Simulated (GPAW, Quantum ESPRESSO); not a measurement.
The C K edge of atom 2 in TaC (Fm-3m), with 6 Ta at 2.22 Å (octahedral, site symmetry m-3m), was computed in 2 ways: excited-electron core hole (neutral cell) and no core hole. Program and functional: Quantum ESPRESSO XSpectra, PBE, without spin-orbit coupling, Lorentzian half width 0.3 eV up to 4 eV, rising linearly to 2.5 eV at 25 eV; cells of 2 and 12 atoms (the run without a hole in the smaller).

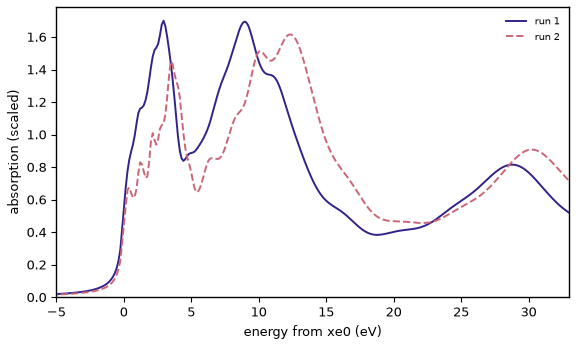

Each run is counted from its own lowest empty level or Fermi level and scaled to a mean of 1 over its first 20 eV.

The database entry behind the starting cell differs from later determinations by our own check (0.1 to 0.3 % short, probably kX units), so it need not match the best structure at ambient conditions.

**Question.** Which run is which?

Run 1: excited-electron core hole (neutral cell) (area from −2 to 6 eV 7.1, main maxima 2.9 eV (1.70) and 9.0 eV (1.69)). Run 2: no core hole (area from −2 to 6 eV 5.7, main maxima 0.4 eV (0.67), 2.1 eV (1.01), 3.5 eV (1.45), 10.2 eV (1.51) and 12.3 eV (1.62)). With each curve scaled to its own mean, the area from −2 to 6 eV with the hole is 7.1 against 5.7, and the centre of weight from −1 to 20 eV moves by -1.3 eV: the hole pulls the absorber's empty states down.

Wall times in the study that this comes from, which may hold more runs than are used here (PBE, TaC, cutoff 43 Ry), on shared hosts:

| program | run | atoms | k-mesh | core hole | hardware | wall time |
| --- | --- | --- | --- | --- | --- | --- |
| Quantum ESPRESSO's pw.x | SCF | 2 | 10×10×10 | – | 4 MPI ranks of Arm Neoverse V1 | 4.7 s |
| Quantum ESPRESSO's xspectra.x | a stored spectrum broadened anew | 2 | 11×11×11 | – | 1 thread of Arm Neoverse V1 | 10 s |
| Quantum ESPRESSO's pw.x | SCF | 12 | 5×6×6 | XCH | 4 MPI ranks of Arm Neoverse V1 | 2.4 min |
| Quantum ESPRESSO's xspectra.x | a stored spectrum broadened anew | 12 | 6×7×7 | XCH | 1 thread of Arm Neoverse V1 | 8.1 s |

Each time is that of one step. Some steps read the files of earlier runs, which need not all be listed here.

[Hosts, paths, dates, database ids (printed as entryN), source tags and the programs' standing remarks are cut or masked in the printed files.]

[Lists of maxima count a maximum above −3 eV only where it reaches 4 % of the highest in the window and stands out from its surroundings by 2 % of it (1.5 % where it reaches 55 %); shoulders and weaker maxima are passed over, and of the rest the first, up to two pre-edge ones and the few strongest are named.]

[This study's Quantum ESPRESSO runs used version 7.5.]
